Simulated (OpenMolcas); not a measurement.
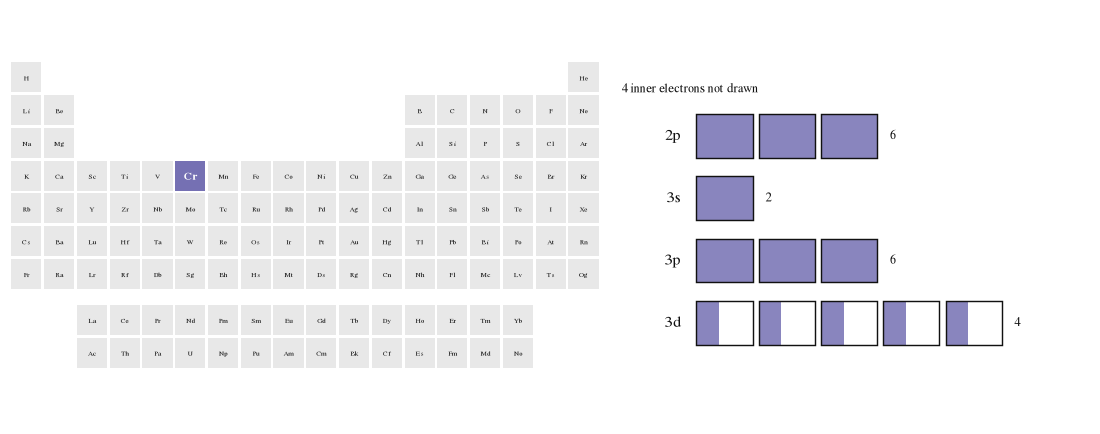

*Left, the place of chromium in the periodic table; right, the outer shells of the leading configuration of the lowest level: a box for each of the 2l + 1 orbitals, shaded by the share of the shell that is filled, with the electron count at the right.*

**Run report: Cr²⁺, multiconfigurational calculation (part 1 of 2)**

System: Cr²⁺, among 5 point charges of −1.5 e at 1.81 Å, square pyramid (C4v), axial distortion 1.15, whose field is part of the energies.
Method: state-averaged CASSCF, active space 4 electrons in the shell 3d, basis ANO-RCC-VDZP, DKH2 scalar Hamiltonian, spin-orbit coupling by RASSI with atomic mean-field integrals (OpenMolcas).

**Input file**
```
&GATEWAY
Coord
1

Cr 0.0 0.0 0.0
Basis=ANO-RCC-VDZP
Group=NoSym
NoMove
AngMom=0.0 0.0 0.0
AMFI
XField
5 Angstrom 0
1.810000 0.000000 0.000000 -1.500000
0.000000 1.810000 0.000000 -1.500000
-1.810000 0.000000 0.000000 -1.500000
0.000000 -1.810000 0.000000 -1.500000
0.000000 0.000000 2.081500 -1.500000
&SEWARD
&RASSCF
FileOrb=start.orb
Symmetry=1
Spin=5
nActEl=4 0 0
Inactive=9
Ras2=5
CIRoot=5 5 1
SDav=5
CIMx=300
Iter=120 100
PrWF=0.3
OrbListing=Nothing
MaxOrb=0
SupSym
1
10 10 11 12 13 14 23 24 25 26 27
>>> COPY $Project.JobIph JOB001
&RASSCF
FileOrb=start.orb
Symmetry=1
Spin=3
nActEl=4 0 0
Inactive=9
Ras2=5
CIRoot=45 45 1
SDav=45
CIMx=300
Iter=120 100
PrWF=0.3
OrbListing=Nothing
MaxOrb=0
SupSym
1
10 10 11 12 13 14 23 24 25 26 27
>>> COPY $Project.JobIph JOB002
&RASSCF
FileOrb=start.orb
Symmetry=1
Spin=1
nActEl=4 0 0
Inactive=9
Ras2=5
CIRoot=50 50 1
SDav=50
CIMx=300
Iter=120 100
PrWF=0.3
OrbListing=Nothing
MaxOrb=0
SupSym
1
10 10 11 12 13 14 23 24 25 26 27
>>> COPY $Project.JobIph JOB003
&RASSI
NrOfJobIphs=3 5 45 50
1 2 3 4 5
1 2 3 4 5 6 7 8 9 10 11 12 13 14 15 16 17 18 19 20 21 22 23 24 25 26 27
28 29 30 31 32 33 34 35 36 37 38 39 40 41 42 43 44 45
1 2 3 4 5 6 7 8 9 10 11 12 13 14 15 16 17 18 19 20 21 22 23 24 25 26 27
28 29 30 31 32 33 34 35 36 37 38 39 40 41 42 43 44 45 46 47 48 49 50
IphNames
JOB001
JOB002
JOB003
EJob
SpinOrbit
DIPRint=1.0
SOCoupling=1000.0
Subsets=2
Property=9
'ANGMOM' 1 'ANGMOM' 2 'ANGMOM' 3 'MLTPL  1' 1 'MLTPL  1' 2 'MLTPL  1' 3
'AMFI' 1 'AMFI' 2 'AMFI' 3
SOProperty=3
'ANGMOM' 1 'ANGMOM' 2 'ANGMOM' 3
```

The file start.orb holds starting orbitals from an earlier step. A driver script formed the levels outside the program, from RASSI's spin-orbit matrix and the active-space energies, averaged over the components of each term or state.

Run as:
```bash
OMP_NUM_THREADS=1 MOLCAS_MEM=1689 MOLCAS_PROJECT=a pymolcas a.inp > a.log  # once for each step of the input, in one work folder
```

**Log (extracts)**
```
--- SEWARD ---
Basis set label: CR.ANO-RCC...5S4P2D1F.

      Electronic valence basis set:
      ------------------
      Associated Effective Charge  24.000000 au
      Associated Actual Charge     24.000000 au
      Nuclear Model: Point charge

      Shell  nPrim  nBasis  Cartesian Spherical Contaminant
         s      21       5        X
         p      15       4        X
         d      10       2                 X
         f       6       1                 X
                  Relativistic Douglas-Kroll-Hess integrals:
                    - DKH order of Hamiltonian: 2
                    - DKH order of Properties : 0
                  Atomic mean-field integrals
--- RASSCF ---
Wave function specifications:
      -----------------------------

      Number of closed shell electrons          18
      Number of electrons in active shells       4
      Max number of holes in RAS1 space          0
      Max nr of electrons in RAS3 space          0
      Number of inactive orbitals                9
      Number of active orbitals                  5
      Number of secondary orbitals              20
      Spin quantum number                      2.0
      State symmetry                             1
Orbital specifications:
      -----------------------

      Symmetry species                           1
                                                 a
      Frozen orbitals                            0
      Inactive orbitals                          9
      Active orbitals                            5
      RAS1 orbitals                              0
      RAS2 orbitals                              5
      RAS3 orbitals                              0
      Secondary orbitals                        20
      Deleted orbitals                           0
      Number of basis functions                 34
      Number of CSFs                             5
      Number of root(s) required                 5
      Iter CI   SX   CI       RASSCF       Energy    max ROT     max BLB   max BLB  Level Ln srch  Step   QN
          iter iter root      energy       change     param      element    value   shift minimum  type update
 Nr of preliminary CI iterations:   1
      Total energies have been shifted. Add                -1000.00 au
        1   1    7    0   -53.08139266    0.00E+00  -1.74E-01*  14  27 1  1.86E-01*  0.00   0.00    SX    NO
        2   1    8    0   -53.12281768   -4.14E-02* -9.58E-02    9  22 1  1.82E-01*  0.00   0.00    SX    NO
        3   1    7    0   -53.13039448   -7.58E-03* -7.36E-02    7  20 1 -1.27E-01*  0.00   0.00    SX    NO
        4   1    7    0   -53.13779992   -7.41E-03* -5.91E-02    9  22 1  1.04E-01*  0.00   0.00    SX    NO
        5   1    7    0   -53.14049078   -2.69E-03*  2.43E-02    7  20 1 -8.40E-02*  0.00   0.54    LS   YES
        6   1    6    0   -53.14795218   -7.46E-03* -3.76E-03    8  21 1 -6.14E-03*  0.00   1.12    QN   YES
        7   1    5    0   -53.14804568   -9.35E-05*  7.22E-05    9  22 1  7.75E-04*  0.00   0.98    QN   YES
        8   1    4    0   -53.14804599   -3.07E-07*  2.37E-05    9  22 1  1.05E-04*  0.00   1.17    QN   YES
        9   1    3    0   -53.14804600   -8.63E-09  -1.43E-06    8  21 1 -1.90E-06   0.00   1.01    QN   YES
      Convergence after  9 iterations
       10   1    3    0   -53.14804600   -6.82E-12  -1.43E-06    7  20 1 -3.26E-07   0.00   1.01    QN   YES
      Natural orbitals and occupation numbers for root  1
      sym 1:   1.000000  -0.000000   1.000000   1.000000   1.000000
      Natural orbitals and occupation numbers for root  2
      sym 1:   0.000000   1.000000   1.000000   1.000000   1.000000
      Natural orbitals and occupation numbers for root  3
      sym 1:   1.000000   1.000000  -0.000000   1.000000   1.000000
::    RASSCF root number  1 Total energy:  -1053.19281862
::    RASSCF root number  2 Total energy:  -1053.15853564
::    RASSCF root number  3 Total energy:  -1053.13739315
::    RASSCF root number  4 Total energy:  -1053.12574129
::    RASSCF root number  5 Total energy:  -1053.12574129
--- RASSCF ---
Wave function specifications:
      -----------------------------

      Number of closed shell electrons          18
      Number of electrons in active shells       4
      Max number of holes in RAS1 space          0
      Max nr of electrons in RAS3 space          0
      Number of inactive orbitals                9
      Number of active orbitals                  5
      Number of secondary orbitals              20
      Spin quantum number                      1.0
      State symmetry                             1
Orbital specifications:
      -----------------------

      Symmetry species                           1
                                                 a
      Frozen orbitals                            0
      Inactive orbitals                          9
      Active orbitals                            5
      RAS1 orbitals                              0
      RAS2 orbitals                              5
      RAS3 orbitals                              0
      Secondary orbitals                        20
      Deleted orbitals                           0
      Number of basis functions                 34
      Number of CSFs                            45
      Number of root(s) required                45
      Iter CI   SX   CI       RASSCF       Energy    max ROT     max BLB   max BLB  Level Ln srch  Step   QN
          iter iter root      energy       change     param      element    value   shift minimum  type update
 Nr of preliminary CI iterations:   1
      Total energies have been shifted. Add                -1000.00 au
        1   1    4    0   -53.01318138    0.00E+00   2.07E-02   10  23 1 -1.69E-02*  0.00   0.00    SX    NO
        2   1    7    0   -53.01400021   -8.19E-04* -1.31E-02    7  22 1 -2.66E-02*  0.00   0.00    SX    NO
        3   1    7    0   -53.01417118   -1.71E-04*  1.21E-02    8  20 1  1.87E-02*  0.00   0.00    SX    NO
        4   1    6    0   -53.01427209   -1.01E-04*  1.02E-02    9  21 1 -1.66E-02*  0.00   0.00    SX    NO
        5   1    6    0   -53.01435266   -8.06E-05*  4.59E-03    9  21 1  1.41E-02*  0.00   0.54    LS   YES
        6   1    5    0   -53.01456005   -2.07E-04*  9.30E-05    9  21 1  2.73E-04*  0.00   1.02    QN   YES
        7   1    3    0   -53.01456013   -8.05E-08* -2.02E-06    6  16 1 -6.04E-06   0.00   1.01    QN   YES
        8   1    3    0   -53.01456013   -4.57E-11   2.91E-07    6  16 1 -1.34E-06   0.00   1.16    QN   YES
      Convergence after  8 iterations
        9   1    3    0   -53.01456013    6.82E-13   2.91E-07    7  22 1 -4.12E-08   0.00   1.16    QN   YES
      Natural orbitals and occupation numbers for root  1
      sym 1:   0.932865   1.759526   0.213981   1.064326   0.029302
      Natural orbitals and occupation numbers for root  2
      sym 1:   0.932865   1.064326   0.213981   1.759526   0.029302
      Natural orbitals and occupation numbers for root  3
      sym 1:   1.009939   0.988838   0.983648   0.988838   0.028736
::    RASSCF root number  1 Total energy:  -1053.10882104
::    RASSCF root number  2 Total energy:  -1053.10882104
::    RASSCF root number  3 Total energy:  -1053.09906491
::    RASSCF root number  4 Total energy:  -1053.09877018
::    RASSCF root number  5 Total energy:  -1053.08888739
::    RASSCF root number  6 Total energy:  -1053.08370027
::    RASSCF root number  7 Total energy:  -1053.08370027
::    RASSCF root number  8 Total energy:  -1053.07815165
::    RASSCF root number  9 Total energy:  -1053.07450677
::    RASSCF root number 10 Total energy:  -1053.07217379
::    RASSCF root number 11 Total energy:  -1053.07217379
::    RASSCF root number 12 Total energy:  -1053.06823625
::    RASSCF root number 13 Total energy:  -1053.06592267
::    RASSCF root number 14 Total energy:  -1053.06474131
::    RASSCF root number 15 Total energy:  -1053.06198220
::    RASSCF root number 16 Total energy:  -1053.06198220
::    RASSCF root number 17 Total energy:  -1053.05054657
::    RASSCF root number 18 Total energy:  -1053.04731914
::    RASSCF root number 19 Total energy:  -1053.04731914
::    RASSCF root number 20 Total energy:  -1053.04312821
::    RASSCF root number 21 Total energy:  -1053.03980810
::    RASSCF root number 22 Total energy:  -1053.03980810
::    RASSCF root number 23 Total energy:  -1053.03582978
::    RASSCF root number 24 Total energy:  -1053.03390419
::    RASSCF root number 25 Total energy:  -1053.02758336
::    RASSCF root number 26 Total energy:  -1053.02413671
::    RASSCF root number 27 Total energy:  -1053.02413671
::    RASSCF root number 28 Total energy:  -1053.01334100
::    RASSCF root number 29 Total energy:  -1053.00820393
::    RASSCF root number 30 Total energy:  -1053.00509045
--- RASSCF ---
Wave function specifications:
      -----------------------------

      Number of closed shell electrons          18
      Number of electrons in active shells       4
      Max number of holes in RAS1 space          0
      Max nr of electrons in RAS3 space          0
      Number of inactive orbitals                9
      Number of active orbitals                  5
      Number of secondary orbitals              20
      Spin quantum number                      0.0
      State symmetry                             1
Orbital specifications:
      -----------------------

      Symmetry species                           1
                                                 a
      Frozen orbitals                            0
      Inactive orbitals                          9
      Active orbitals                            5
      RAS1 orbitals                              0
      RAS2 orbitals                              5
      RAS3 orbitals                              0
      Secondary orbitals                        20
      Deleted orbitals                           0
      Number of basis functions                 34
      Number of CSFs                            50
      Number of root(s) required                50
      Iter CI   SX   CI       RASSCF       Energy    max ROT     max BLB   max BLB  Level Ln srch  Step   QN
          iter iter root      energy       change     param      element    value   shift minimum  type update
 Nr of preliminary CI iterations:   1
      Total energies have been shifted. Add                -1000.00 au
        1   1    3    0   -52.94849618    0.00E+00  -1.00E-02   14  27 1 -9.69E-03*  0.00   0.00    SX    NO
        2   1    6    0   -52.94869200   -1.96E-04* -6.55E-03    7  22 1 -1.31E-02*  0.00   0.00    SX    NO
        3   1    6    0   -52.94873057   -3.86E-05* -6.09E-03    7  22 1  9.24E-03*  0.00   0.00    SX    NO
        4   1    6    0   -52.94875490   -2.43E-05*  5.17E-03    7  22 1 -8.32E-03*  0.00   0.00    SX    NO
        5   1    6    0   -52.94877381   -1.89E-05*  2.37E-03    7  22 1  7.13E-03*  0.00   0.54    LS   YES
        6   1    4    0   -52.94882773   -5.39E-05* -2.84E-05    8  20 1  5.56E-05   0.00   1.01    QN   YES
        7   1    3    0   -52.94882774   -6.22E-09   1.29E-06    6  16 1 -5.37E-06   0.00   1.02    QN   YES
      Convergence after  7 iterations
        8   1    3    0   -52.94882774   -2.43E-11   1.29E-06    6  16 1 -1.01E-06   0.00   1.02    QN   YES
      Natural orbitals and occupation numbers for root  1
      sym 1:   0.326699   1.714080   0.133467   1.714080   0.111674
      Natural orbitals and occupation numbers for root  2
      sym 1:   1.027408   1.798570   0.157228   0.964423   0.052371
      Natural orbitals and occupation numbers for root  3
      sym 1:   0.157228   0.964423   1.027408   1.798570   0.052371
::    RASSCF root number  1 Total energy:  -1053.07241729
::    RASSCF root number  2 Total energy:  -1053.06720606
::    RASSCF root number  3 Total energy:  -1053.06720606
::    RASSCF root number  4 Total energy:  -1053.05860576
::    RASSCF root number  5 Total energy:  -1053.04854821
::    RASSCF root number  6 Total energy:  -1053.04549695
::    RASSCF root number  7 Total energy:  -1053.04549695
::    RASSCF root number  8 Total energy:  -1053.04396087
::    RASSCF root number  9 Total energy:  -1053.03824253
::    RASSCF root number 10 Total energy:  -1053.02924641
::    RASSCF root number 11 Total energy:  -1053.02924641
::    RASSCF root number 12 Total energy:  -1053.02921198
::    RASSCF root number 13 Total energy:  -1053.02218879
::    RASSCF root number 14 Total energy:  -1053.02135780
::    RASSCF root number 15 Total energy:  -1053.01282232
::    RASSCF root number 16 Total energy:  -1053.01075454
::    RASSCF root number 17 Total energy:  -1053.00999699
::    RASSCF root number 18 Total energy:  -1053.00294638
::    RASSCF root number 19 Total energy:  -1053.00294638
::    RASSCF root number 20 Total energy:  -1052.98861905
::    RASSCF root number 21 Total energy:  -1052.98861905
::    RASSCF root number 22 Total energy:  -1052.98494091
::    RASSCF root number 23 Total energy:  -1052.98212745
::    RASSCF root number 24 Total energy:  -1052.98158325
::    RASSCF root number 25 Total energy:  -1052.97978482
::    RASSCF root number 26 Total energy:  -1052.97978482
::    RASSCF root number 27 Total energy:  -1052.97357104
::    RASSCF root number 28 Total energy:  -1052.97092304
::    RASSCF root number 29 Total energy:  -1052.95735590
::    RASSCF root number 30 Total energy:  -1052.95735590
```

(Continued in part 2.) Outcome of the run: converged.

Cost: the OpenMolcas run behind this took 38 s of wall time on one thread (processor not recorded).
